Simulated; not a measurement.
Geometry relaxation of HF

The run: geometry relaxation of HF. Method and program: RKS PBE0-D4/def2-TZVP.

Figures and captions count atoms from 1; the log counts them from 0 in places.

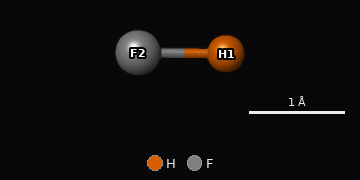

*The starting structure (ball-and-stick view, seen on its broad side; atoms are numbered from 1 in the order of the input).*

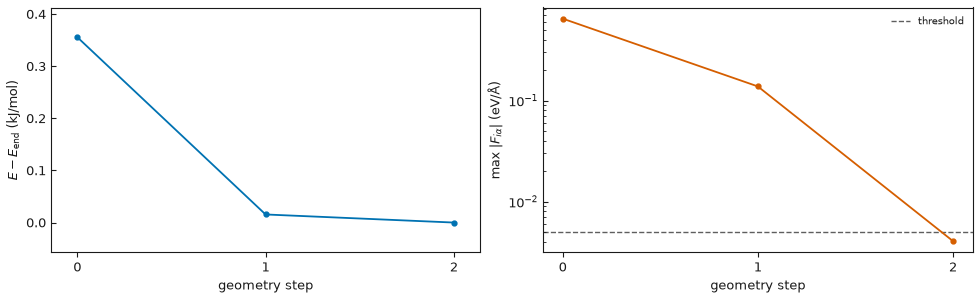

*Progress of the relaxation, step by step (the first geometry is step 0 here and step 1 in the log).*

The energy falls by 0.36 kJ/mol in 2 geometry steps. Largest force component: 0.65 eV/Å at the start, 0.0041 eV/Å at the end. The largest moves after the best rigid fit, 0.006 Å, are those of H1 and F2. Largest moves by element: H 0.006 Å, F 0.006 Å. Among the contacts that change: H1–F2 0.931 → 0.920 Å. (Atoms are counted from 1 in the order of the input.)

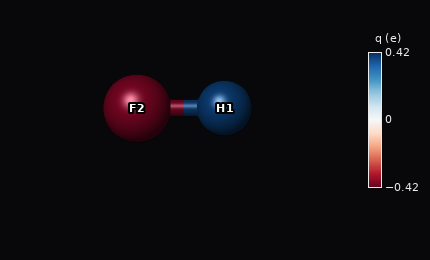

*Mulliken charges, as the colour of each atom (ball-and-stick view, seen on its broad side; atoms are numbered from 1 in the order of the input; Mulliken charges depend strongly on the basis).*

By element: H +0.40 and F −0.40 e.

The input and output of the run follow.

Input file:
```yaml
crystal:
  periodic: [false, false, false]
  atoms:
    - {symbol: H, position_ang: [2.004984, -0.019142, 0.189379]}
    - {symbol: F, position_ang: [2.932109, -0.019702, 0.102097]}
basis:
  gaussian: {orbitals: def2-TZVP}
hamiltonian: {xc: pbe0, dispersion: d4}
relax: {f_tol: 0.005, max_steps: 200}
```

Command:
```bash
dft run in.yaml --threads 8 --pin off --events-out ev --progress --plain --max-ram 19148MiB
```

The program's output:
```
Functional definition: PBE0
  name "PBE0"
  cite "Adamo & Barone, J. Chem. Phys. 110, 6158 (1999) doi:10.1063/1.478522"
  cite "Perdew, Burke & Ernzerhof, Phys. Rev. Lett. 77, 3865 (1996) doi:10.1103/PhysRevLett.77.3865"
  parent pbe
  parameter a = 0.25
  parameter kappa = 0.804
  parameter beta = 0.06672455060314922
  exchange = (1 - a)*pbe_x(kappa = kappa, mu = beta*pi^2/3) + a*exact_x
  correlation = pbe_c(beta = beta)
200 factors; their error is unknown
mean field evaluation 1: about -2730.4177 eV, gradient 3.1e1 eV
mean field evaluation 2: about -2729.1207 eV, gradient 4.6e1 eV
mean field evaluation 4: about -2731.7853 eV, gradient 1.3e-1 eV
mean field evaluation 8: about -2731.7980 eV, gradient 1.2e-2 eV
mean field -2731.79800874 eV, -100.3917251419 hartree, gradient 6.9e-6 eV, S^2 0.000000; 0 other end points of the search recorded, 0 dependent functions left out
the calculation of the forces begins
reference -2731.79801734 eV, -100.3917254580 hartree; 5, 5 occupied and 32, 32 virtual orbitals, 200 factors
relax step   1: F+E_penalty+E_count = -2731.79952569 eV  Δ(F+E_penalty+E_count) = +0.000e0 eV  max|allowed force component| = 6.485e-1 eV/Å  Δτ_max = 0.0000 Å  (21 SCF iters, accepted)
these checks for a lower state are left out or cut short: starts, cluster_reference, orbital_swaps, neighbouring_geometries, increment
200 factors; their error is unknown
mean field evaluation 16: about -2731.7888 eV, gradient 8.8e-4 eV
mean field -2731.80153841 eV, -100.3918548552 hartree, gradient 2.5e-5 eV, S^2 0.000000; 0 other end points of the search recorded, 0 dependent functions left out
the calculation of the forces begins
reference -2731.80154689 eV, -100.3918551665 hartree; 5, 5 occupied and 32, 32 virtual orbitals, 200 factors
relax step   2: F+E_penalty+E_count = -2731.80305247 eV  Δ(F+E_penalty+E_count) = -3.527e-3 eV  max|allowed force component| = 1.383e-1 eV/Å  Δτ_max = 0.0044 Å  (25 SCF iters, accepted)
these checks for a lower state are left out or cut short: starts, cluster_reference, orbital_swaps, neighbouring_geometries, increment
200 factors; their error is unknown
mean field -2731.80169985 eV, -100.3918607879 hartree, gradient 2.5e-5 eV, S^2 0.000000; 0 other end points of the search recorded, 0 dependent functions left out
the calculation of the forces begins
reference -2731.80170829 eV, -100.3918610979 hartree; 5, 5 occupied and 32, 32 virtual orbitals, 200 factors
relax step   3: F+E_penalty+E_count = -2731.80321312 eV  Δ(F+E_penalty+E_count) = -1.607e-4 eV  max|allowed force component| = 4.073e-3 eV/Å  Δτ_max = 0.0012 Å  (25 SCF iters, accepted)
200 factors; their error is unknown
mean field evaluation 32: about -2731.7890 eV, gradient 2.0e-5 eV
mean field -2731.80169985 eV, -100.3918607879 hartree, gradient 2.5e-5 eV, S^2 0.000000; 1 other end points of the search recorded, 0 dependent functions left out
the calculation of the forces begins
reference -2731.80170829 eV, -100.3918610979 hartree; 5, 5 occupied and 32, 32 virtual orbitals, 200 factors
Total energy: -2731.80322156 eV, -100.3919167096 hartree
Atom 0 at     2.010579    -0.019145     0.188852 Å, force    -0.004073     0.000002     0.000383 eV/Å
Atom 1 at     2.926514    -0.019699     0.102624 Å, force     0.004073    -0.000002    -0.000383 eV/Å
Dipole moment:    -0.399038     0.000241     0.037566 e Å
```

Trajectory as extended XYZ (Å, eV, eV/Å), 3 frames, from step=1 to step=3:
```
2
Properties=species:S:1:pos:R:3:forces:R:3 step=1 energy=-2731.79953
H     2.0050   -0.0191    0.1894    0.6485  -0.0004  -0.0611
F     2.9321   -0.0197    0.1021   -0.6485   0.0004   0.0611
2
Properties=species:S:1:pos:R:3:forces:R:3 step=2 energy=-2731.80305
H     2.0094   -0.0191    0.1890    0.1383  -0.0001  -0.0130
F     2.9277   -0.0197    0.1025   -0.1383   0.0001   0.0130
2
Properties=species:S:1:pos:R:3:forces:R:3 step=3 energy=-2731.80321
H     2.0106   -0.0191    0.1889   -0.0041   0.0000   0.0004
F     2.9265   -0.0197    0.1026    0.0041   0.0000  -0.0004
```

Results in brief:

```json
{"quantity": "outcome", "value": "converged"}
{"quantity": "total energy", "value": "−2731.8032 eV"}
{"quantity": "mean-field energy", "value": "−2731.8017 eV"}
{"quantity": "dispersion energy", "value": "−0.0015 eV"}
{"quantity": "SCF solution under orbital rotations", "value": "stable"}
{"quantity": "largest force (length of the vector) at the end", "value": "0.004 eV/Å"}
{"quantity": "dipole moment", "value": "1.93 D"}
{"quantity": "hardware", "value": "8 threads of Arm Neoverse V1, 23 GiB of memory available, shared host"}
{"quantity": "peak memory", "value": "0.46 GiB"}
```

Time and hardware: the PBE0-D4/def2-TZVP relaxation behind this (2 atoms in its input) took 0.35 s (wall time) on 8 threads of Arm Neoverse V1. The machine was shared, so the time is rough. The program was a development build.
